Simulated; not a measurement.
# PbF2 (Fm-3m): the host for defect calculations

Before any defect goes in: PbF2 (Fm-3m) at rest, and how it screens a charge.

Main program and level: unnamed code; plane-wave PAW DFT, PBE; relaxation of the host's cell and atoms; PAW set soft_1, in the first sound run; inputs show where later runs differ.

## (1) The starting structure

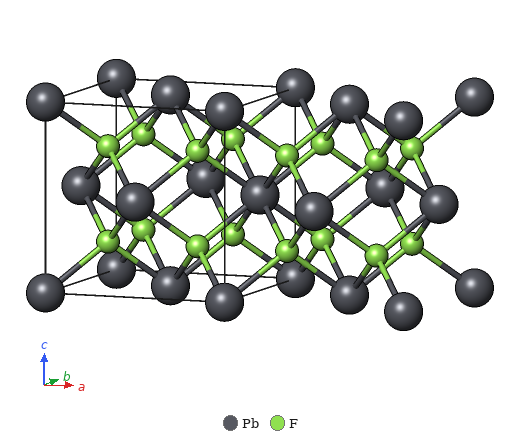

Start, viewed slightly off an axis; lead dark grey, fluorine green. 2×1×1 cells are drawn. This picture shows the conventional cell, with its axes. Some periodic images of atoms are drawn too.

## (2) Host cell relaxation

Lattice and positions are set free, within the symmetry that the program keeps.

cell/input.yaml reads:

```yaml
crystal:
  lattice:
    - [0.0, 2.9579484, 2.9579484]
    - [2.9579484, 0.0, 2.9579484]
    - [2.9579484, 2.9579484, 0.0]
  atoms:
    - { symbol: Pb, position: [0.0, 0.0, 0.0] }
    - { symbol: F, position: [0.75, 0.75, 0.75] }
    - { symbol: F, position: [0.25, 0.25, 0.25] }
basis:
  ecutwfc: 420
  xc_grid: 2
hamiltonian:
  xc: pbe
  pseudopotentials: { kind: paw, paw: { folder: soft_1 } }
kpoints:
  mp_grid: { grid: [8, 8, 8] }
scf:
  occupations: { method: fixed }
  max_iter: 100
relax:
  f_tol: 0.005
  max_steps: 60
  cell: {}
output:
  forces: true
  stress: true
checkpoint:
  write: "../cell.run"
  compress: false
  write_wavefunctions: false
  write_every: 100000
```

On the command line:

```bash
$ dft run input.yaml --threads 4 --pin off --max-ram 17899MiB --backend cpu --events-out ev --progress --plain --runs-dir out
```

Numbers of over 12 decimals in the logs are rounded to 6 here.

What it wrote:

```text
[... repeated set-up lines and file paths are left out, and long positions are rounded to six places ...]
Engine: dft, aarch64-unknown-linux-gnu
Pseudopotentials: kind: paw
Pseudopotential: Pb, paw, valence charge 14, recommended cutoff 420 eV (normal), soft_1/Pb.paw
Pseudopotential: F, paw, valence charge 7, recommended cutoff 420 eV (normal), soft_1/F.paw
Functional definition: PBE
  parameter kappa = 0.804
  parameter beta = 0.066725
  exchange = pbe_x(kappa = kappa, mu = beta*pi^2/3)
  correlation = pbe_c(beta = beta)
Crystal: 3 atoms, lattice volume = 51.761 Å³
Basis set: ecut = 420 eV, 965 PW (Γ), exchange–correlation on 60×60×60 points (8 copies of the dense FFT grid, shifted against one another)
Bands: 18, of which v1, the nominal top of the filled ones, is band 14 counted from 1 (13 counted from 0)
Symmetry: 48 space group operations
Space group: Fm-3m (ITA 225), of the structure as read, at distance tolerance 3.7e-5 Å
k-points: 29 of 512
Non-local potential: Pb, projectors of the file, l = 0: 2, l = 1: 2, l = 2: 2, l = 3: 1
Non-local potential: F, projectors of the file, l = 0: 2, l = 1: 2, l = 2: 1
PAW form: soft (Blöchl's): semilocal exchange-correlation on the pseudo side does not see the compensation charge
PAW one-centre angular grid: Pb, 590 points (default); XC on 64 Gauss nodes
PAW one-centre angular grid: F, 110 points (default); XC on 64 Gauss nodes
Initial density: superposition of atomic densities (chi_scale 0.1, normalization cell, long waves kept (reshape's long-wave potential 0.01 eV rms))
Initial wavefunctions: pseudopotential atomic-orbital guess
Functional: x = pbe(κ = 0.804, μ = 0.219515), c = pbe(β = 0.066725)
SCF iter   1: F=—  HF=-13527.805309 eV  |F-HF|=—  |Δ(HF+E_count)|=         —  Δρ=7.32e-2  dr2=2.33e0  ethr=3.10e-3  ⟨swp⟩=5.0  Hψ=2355  notcnv=0  defer=39
preconditioner: auto → none  [insulator: Δε(μ)=3.513 eV  Ē_g=17.429 eV  n_scr=14 (ndim 8)  ℏωp=27.3 eV  f_vac=0.060  ε∞_Penn≈3.5]
SCF iter   2: F=—  HF=-13527.271452 eV  |F-HF|=—  |Δ(HF+E_count)|=   5.34e-1  Δρ=4.57e-2  dr2=8.12e-1  ethr=3.10e-3  ⟨swp⟩=3.0  Hψ=1349  notcnv=0  defer=31
SCF iter   3: F=—  HF=-13527.092010 eV  |F-HF|=—  |Δ(HF+E_count)|=   1.79e-1  Δρ=1.23e-2  dr2=4.35e-2  ethr=2.90e-3  ⟨swp⟩=2.0  Hψ=1009  notcnv=0  defer=29
SCF iter   4: F=—  HF=-13527.113776 eV  |F-HF|=—  |Δ(HF+E_count)|=   2.18e-2  Δρ=4.10e-3  dr2=5.15e-3  ethr=1.55e-4  ⟨swp⟩=3.1  Hψ=908  notcnv=0  defer=48
SCF iter   5: F=—  HF=-13527.118118 eV  |F-HF|=—  |Δ(HF+E_count)|=   4.34e-3  Δρ=2.35e-4  dr2=1.21e-5  ethr=1.84e-5  ⟨swp⟩=2.0  Hψ=792  notcnv=0  defer=49
SCF iter   6: F=—  HF=-13527.118119 eV  |F-HF|=—  |Δ(HF+E_count)|=   1.31e-6  Δρ=5.53e-5  dr2=9.45e-7  ethr=4.34e-8  ⟨swp⟩=2.0  Hψ=927  notcnv=0  defer=44
SCF iter   7: F=-13527.118119 eV  HF=-13527.118119 eV  |F-HF|=4.47e-9  |Δ(HF+E_count)|=   7.31e-8  Δρ=6.61e-6  dr2=8.86e-9  ethr=3.57e-10  ⟨swp⟩=4.8  Hψ=1869  notcnv=0
SCF 1 converged in 7 iterations: F = -13527.118119 eV  dr2 = 8.86e-9
  greatest PAW one-centre occupation: 0.984 electrons in one spin orbital (limit 2), on the Pb atom at site 0 (counted from 0), in its partial waves of l = 2
relax step   1: F+E_penalty+E_count = -13527.11811918 eV  Δ(F+E_penalty+E_count) = +0.000e0 eV  max|allowed force component| = 1.465e-17 eV/Å  Δτ_max = 0.0000 Å  P = +3.154 GPa  Ω = 51.761 Å³  (7 SCF iters, dr2 threshold 1.00e-7 eV, accepted)
[... the SCF cycles and remarks between the steps are left out from here to the last step ...]
relax step   2: F+E_penalty+E_count = -13527.12027290 eV  Δ(F+E_penalty+E_count) = -2.154e-3 eV  max|allowed force component| = 8.481e-17 eV/Å  Δτ_max = 0.0000 Å  P = -2.152 GPa  Ω = 55.588 Å³  energy of the carried Pulay correction = -6.182e-3 eV  (6 SCF iters, dr2 threshold 3.00e-7 eV, accepted)
relax step   3: F+E_penalty+E_count = -13527.13458685 eV  Δ(F+E_penalty+E_count) = -1.431e-2 eV  max|allowed force component| = 7.479e-17 eV/Å  Δτ_max = 0.0000 Å  P = -0.128 GPa  Ω = 53.970 Å³  energy of the carried Pulay correction = -3.622e-3 eV  (6 SCF iters, dr2 threshold 3.00e-7 eV, accepted)
relax step   4: F+E_penalty+E_count = -13527.13478417 eV  Δ(F+E_penalty+E_count) = -1.973e-4 eV  max|allowed force component| = 1.087e-16 eV/Å  Δτ_max = 0.0000 Å  P = +0.006 GPa  Ω = 53.871 Å³  energy of the carried Pulay correction = -3.463e-3 eV  (5 SCF iters, dr2 threshold 4.10e-8 eV, accepted)
relax step   5: F+E_penalty+E_count = -13527.13945409 eV  Δ(F+E_penalty+E_count) = -4.670e-3 eV  max|allowed force component| = 1.087e-16 eV/Å  Δτ_max = 0.0000 Å  P = +0.190 GPa  Ω = 53.871 Å³  stress off target by 1.90e-1 GPa  SCF on the basis re-selected at this cell (its energy is not comparable with the rows above)  (6 SCF iters)
relax step   6: F+E_penalty+E_count = -13527.13931408 eV  Δ(F+E_penalty+E_count) = +1.400e-4 eV  max|allowed force component| = 8.172e-17 eV/Å  Δτ_max = 0.0000 Å  P = +0.015 GPa  Ω = 54.009 Å³  energy of the carried Pulay correction = -2.283e-4 eV  (5 SCF iters, dr2 threshold 9.07e-8 eV, accepted)
iter 1 solved again at ethr=9.00e-9 eV; its pass at ethr=3.10e-3 eV (dr2=2.52e-6 eV) is discarded
SCF iter   1: F=—  HF=-13527.139467 eV  |F-HF|=—  |Δ(HF+E_count)|=         —  Δρ=1.02e-5  dr2=1.70e-8  ethr=9.00e-9  ⟨swp⟩=3.7  Hψ=3900  notcnv=0  defer=50
SCF iter   2: F=—  HF=-13527.139437 eV  |F-HF|=—  |Δ(HF+E_count)|=   2.99e-5  Δρ=4.50e-6  dr2=6.81e-9  ethr=6.08e-11  ⟨swp⟩=2.0  Hψ=928  notcnv=0  defer=50
SCF iter   3: F=—  HF=-13527.139437 eV  |F-HF|=—  |Δ(HF+E_count)|=   1.39e-9  Δρ=2.86e-6  dr2=1.28e-9  ethr=2.43e-11  ⟨swp⟩=2.0  Hψ=876  notcnv=0  defer=50
SCF iter   4: F=-13527.139437 eV  HF=-13527.139437 eV  |F-HF|=3.64e-12  |Δ(HF+E_count)|=  7.57e-10  Δρ=2.97e-7  dr2=2.70e-11  ethr=1.00e-12  ⟨swp⟩=4.6  Hψ=2605  notcnv=0
SCF 7 converged in 4 iterations: F = -13527.139437 eV  dr2 = 2.70e-11
relax step   7: F+E_penalty+E_count = -13527.13943737 eV  Δ(F+E_penalty+E_count) = -1.233e-4 eV  max|allowed force component| = 7.903e-17 eV/Å  Δτ_max = 0.0000 Å  P = +0.018 GPa  Ω = 54.009 Å³  stress off target by 1.76e-2 GPa  SCF on the basis re-selected at this cell (its energy is not comparable with the rows above)  (4 SCF iters)
basis re-selected at this cell: Δ(F+E_penalty+E_count) = -1.233e-4 eV, ΔP = +0.003 GPa vs the last step (what re-selecting the basis moved, of the pressure what is left beyond the Pulay correction that the steps carried, after the strain that the cell walked [...]
SCF converged after 4 iterations
Free energy (F): -13527.139437 eV
Harris-Foulkes:  -13527.139437 eV  (|F-HF|=3.64e-12)
Internal energy: -13527.139437 eV  (E = F + TS)
E sigma→0 (E₀):  -13527.139437 eV
Fermi energy:    4.573148 eV
--- Per-component energies (eV) ---
  E_band       = -131.370226
  E_kinetic    = 684.566842
  E_local      = -2266.061283  (includes V_loc(G=0)·N_el)
  E_nonlocal   = 478.783153
  E_hartree    = 857.174017
  E_xc         = -361.560823
  E_vxc        = -337.108040  (∫ρ·V_xc dr)
  E_paw        = -10797.290151  (= ΣΔE_a)
  E_vpaw       = -405.900319  (= ΣTr[D̂ρ^β])
  E_aug_tail   = 0.001362  (compensation charges beyond the density's cutoff)
  E_ewald      = -2122.752554
  E_smearing   = -0.000000  (= −TS)
  E_closure    = 0.000000  (closes the sum)
  Σ components = -13527.139437   (vs F -13527.139437, Δ=0.00e0)
--- Forces (eV/Å), atoms counted from 1 ---
  atom   1  Pb     0.00000000     0.00000000     0.00000000
  atom   2  F      0.00000000     0.00000000     0.00000000
  atom   3  F     -0.00000000    -0.00000000    -0.00000000
  max |Σ_I F_I| component: 2.31e-17 eV/Å
--- Stress (GPa, compression-positive) ---
        0.017643       0.000000      -0.000000
       -0.000000       0.017643      -0.000000
        0.000000      -0.000000       0.017643
  P = ⅓ Tr σ = 0.0176 GPa (0.176 kbar)
--- Relaxed structure (5 steps of the walk, 5 accepted, 2 SCFs on fresh bases) ---
  F+E_penalty+E_count = -13527.13943737 eV   max|allowed force component| = 7.903e-17 eV/Å   (the final SCF, on the basis selected at the relaxed cell)
  cell:  # Å, volume = 54.0090 Å³
    - [0, 3.000166, 3.000166]
    - [3.000166, 0, 3.000166]
    - [3.000166, 3.000166, 0]
  atoms:
    - { symbol: Pb, position: [0, 0, 0] }
    - { symbol: F, position: [0.750000, 0.750000, 0.750000] }
    - { symbol: F, position: [0.25, 0.25, 0.25] }
```

The job ended after 2.2 s (4 threads of Arm Neoverse V2, shared host; peak memory 0.33 GiB; 7.4 s of CPU time).

The steps of the relaxation:

| step | energy less that of the first step (eV) | largest force component (eV/Å) | pressure (GPa) | volume (Å³) |
| --- | --- | --- | --- | --- |
| 1 | 0.0000 | 0.0000 | 3.15 | 51.76 |
| 2 | -0.0022 | 0.0000 | -2.15 | 55.59 |
| 3 | -0.0165 | 0.0000 | -0.13 | 53.97 |
| 4 | -0.0167 | 0.0000 | 0.01 | 53.87 |
| 5 | -0.0213 | 0.0000 | 0.19 | 53.87 |
| 6 | -0.0212 | 0.0000 | 0.01 | 54.01 |
| 7* | -0.0213 | 0.0000 | 0.02 | 54.01 |

Relaxation steps marked * repeat the geometry before them on a plane-wave basis chosen anew for their cell, so energy and pressure can jump there. The log counts 2 steps on a newly chosen plane-wave basis, not all of them marked here; energy and pressure can jump at such steps.

The run keeps the 48 symmetry operations that it works with, so distortions that break them were not tested.

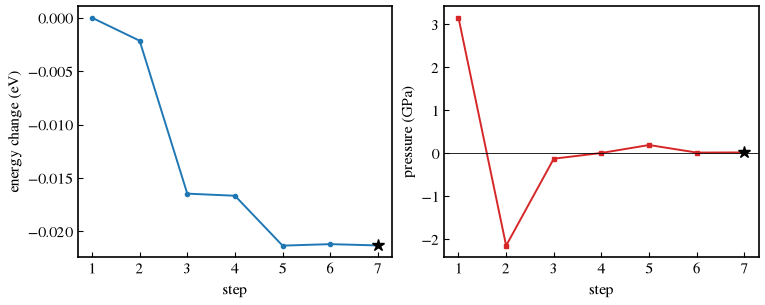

Energy and pressure along the relaxation. Stars mark steps on a basis chosen anew.

| conventional cell, symmetrised | before | after | change |
| --- | --- | --- | --- |
| a (Å) | 5.916 | 6.000 | +1.4 % |
| b (Å) | 5.916 | 6.000 | +1.4 % |
| c (Å) | 5.916 | 6.000 | +1.4 % |
| volume (Å³/atom) | 17.25 | 18.00 | +4.3 % |

The relaxed structure:

```xyz
3
Lattice="0.0000 3.0002 3.0002 3.0002 0.0000 3.0002 3.0002 3.0002 0.0000" Properties=species:S:1:pos:R:3 pbc="T T T"
Pb    0.0000    0.0000    0.0000
F     4.5002    4.5002    4.5002
F     1.5001    1.5001    1.5001
```

This step gave:

| Quantity | Value |
| --- | --- |
| pressure | 0.01764 GPa |

The relaxation ends with a pressure of 0.02 GPa.

## (3) Dielectric tensors of the host

The response to a uniform electric field gives the electronic dielectric tensor.

This step: plane-wave PAW DFPT, PBEsol; dielectric tensors, Born charges and zone-centre modes of the host; PAW set soft_1.

eps/input.yaml reads:

```yaml
crystal:
  lattice:
    - [0.0, 3.0001664648, 3.0001664648]
    - [3.0001664648, 0.0, 3.0001664648]
    - [3.0001664648, 3.0001664648, 0.0]
  atoms:
    - { symbol: Pb, position: [0.0, 0.0, 0.0] }
    - { symbol: F, position: [0.75, 0.75, 0.75] }
    - { symbol: F, position: [0.25, 0.25, 0.25] }
basis:
  ecutwfc: 420
hamiltonian:
  xc: pbesol
  pseudopotentials: { kind: paw, paw: { folder: soft_1 }, xc_functional: pbe }
kpoints:
  mp_grid: { grid: [7, 7, 7] }
scf:
  occupations: { method: fixed }
  max_iter: 100
phonons:
  method: dfpt
  dielectric: true
  rigid_motions: translations
```

What it wrote:

```text
[...]
Crystal: 3 atoms, lattice volume = 54.009 Å³
Basis set: ecut = 420 eV, 1067 PW (Γ), exchange–correlation on 60×60×60 points (8 copies of the dense FFT grid, shifted against one another)
Bands: 18, of which v1, the nominal top of the filled ones, is band 14 counted from 1 (13 counted from 0)
Symmetry: 48 space group operations
k-points: 64 of 343 (irreducible under 4 space group operations, time reversal used)
[...]
SCF iter   1: F=—  HF=-13360.285653 eV  |F-HF|=—  |Δ(HF+E_count)|=         —  Δρ=8.58e-2  dr2=3.08e0  ethr=3.10e-3  ⟨swp⟩=5.0  Hψ=5149  notcnv=0  defer=89
[...]
SCF iter   9: F=-13359.438153 eV  HF=-13359.438153 eV  |F-HF|=1.09e-11  |Δ(HF+E_count)|=  4.80e-10  Δρ=8.63e-8  dr2=3.32e-12  ethr=1.00e-12  ⟨swp⟩=11.1  Hψ=8124  notcnv=0
SCF 1 converged in 9 iterations: F = -13359.438153 eV  dr2 = 3.32e-12
[...]
NSCF: frozen V_eff on 6 k-points
DFPT response loops at Γ: preconditioner auto → none (the input reference at scf.mixing.eps_inf says where Resta's filter doesn't serve); β = 0.50; Broyden in place of MSR1
SCF converged after 9 iterations
Free energy (F): -13359.438153 eV
[...]
Internal energy: -13359.438153 eV  (E = F + TS)
E sigma→0 (E₀):  -13359.438153 eV
Fermi energy:    4.415242 eV
[...]
--- Band table (eV; the first three rows and the last of 64) ---
[...]
[... further k-points left out ...]
--- Phonons (Γ-DFPT): 2 representative perturbations + reference, on 64 of 343 k-points (Σ response iterations 7) ---
  k mesh reduced under 4 symmetry operations, with k and −k counted as one. Each operation leaves every solved perturbation unchanged. A smaller set is not considered because the run solves the response to a homogeneous field
  ASR residual: 1.214e-4 → 0.000e0 eV/Å²; symmetrization residual: 3.588e-6 eV/Å²
  ASR residual per site (eV/Å²): 1.21e-4 5.05e-5 5.05e-5
  Γ frequencies (cm⁻¹): 0.00 0.00 0.00 74.06 74.06 74.06 226.15 226.15 226.15
  ε∞ (high-frequency dielectric tensor):
        3.347904    -0.000000     0.000000
        0.000000     3.347904     0.000000
       -0.000000    -0.000000     3.347904
  ε⁰ (static dielectric tensor: ions relaxed, cell fixed):
       55.468027     0.000000     0.000000
        0.000000    55.468027     0.000000
        0.000000     0.000000    55.468027
  ε⁰ − ε∞ (ionic part):
       52.120123     0.000000     0.000000
        0.000000    52.120123     0.000000
        0.000000     0.000000    52.120123
  softest optical mode at Γ: 74.06 cm⁻¹; the repairs (sum rule, projections) moved no ω² at Γ by more than (1.09 cm⁻¹)²
  Born effective charges Z* (e; rows j = field, columns β = displacement):
    site 0:
         3.17426    0.00000    0.00000
         0.00000    3.17426    0.00000
         0.00000    0.00000    3.17426
    site 1:
        -1.58713    0.00000   -0.00000
        -0.00000   -1.58713   -0.00000
        -0.00000   -0.00000   -1.58713
    site 2:
        -1.58713   -0.00000    0.00000
        -0.00000   -1.58713   -0.00000
        -0.00000   -0.00000   -1.58713
  Z* charge neutrality: 2.959e-5 e pre-enforcement
  k-mesh period / interband length: 29.7 Å / 1.22 Å = 24.34 at k = (0.0000, 0.4286, 0.4286), direct gap 4.577 eV — 14 or more, which is no proof of convergence
  optical modes at Γ without the LO–TO term, one row a degenerate level:
      ω (cm⁻¹)  modes    IR ((D/Å)²/amu)
         74.06      3            21.7193
        226.15      3             0.0000
  optical modes at Γ + LO–TO along q̂ = [1.0000, 0.0000, 0.0000]:
      ω (cm⁻¹)  modes    IR ((D/Å)²/amu)
         74.06      2            14.4795
        226.15      3             0.0000
        301.47      1             7.2398
  optical modes at Γ + LO–TO along q̂ = [0.0000, 1.0000, 0.0000]:
      ω (cm⁻¹)  modes    IR ((D/Å)²/amu)
         74.06      2            14.4795
        226.15      3             0.0000
        301.47      1             7.2398
  optical modes at Γ + LO–TO along q̂ = [0.0000, 0.0000, 1.0000]:
      ω (cm⁻¹)  modes    IR ((D/Å)²/amu)
         74.06      2            14.4795
        226.15      3             0.0000
        301.47      1             7.2398
```

The job ended after 6.7 s (4 threads; peak memory 0.54 GiB; 25 s of CPU time).

In the SCF lines HF is the Harris–Foulkes energy and dr2 the Hartree energy of the density residual, in eV; the loop may stop once dr2 is under the threshold and the program's other checks hold. Hψ counts applications of the Hamiltonian.

Electronic dielectric tensor:

```
3.35 0.00 0.00
0.00 3.35 0.00
0.00 0.00 3.35
```

Static dielectric tensor:

```
55.47  0.00  0.00
 0.00 55.47  0.00
 0.00  0.00 55.47
```

The electronic dielectric tensor is isotropic, 3.35. The static dielectric tensor is isotropic, 55.47.

[end of part 1 of 3]

[Logs are printed without paths, hosts, clocks, repeated set-up lines and the standing remarks that a program may print on its own settings, such as how far it seeks lower states.]

[Hosts, paths, dates, database ids (printed as entryN), source tags and the programs' standing remarks are cut or masked in the printed files.]

[Runs of the host that timed out are not shown.]

[For some hosts the program warned that the k-mesh of the response run may be too coarse for force constants and the static dielectric constant; such warnings are not always shown.]
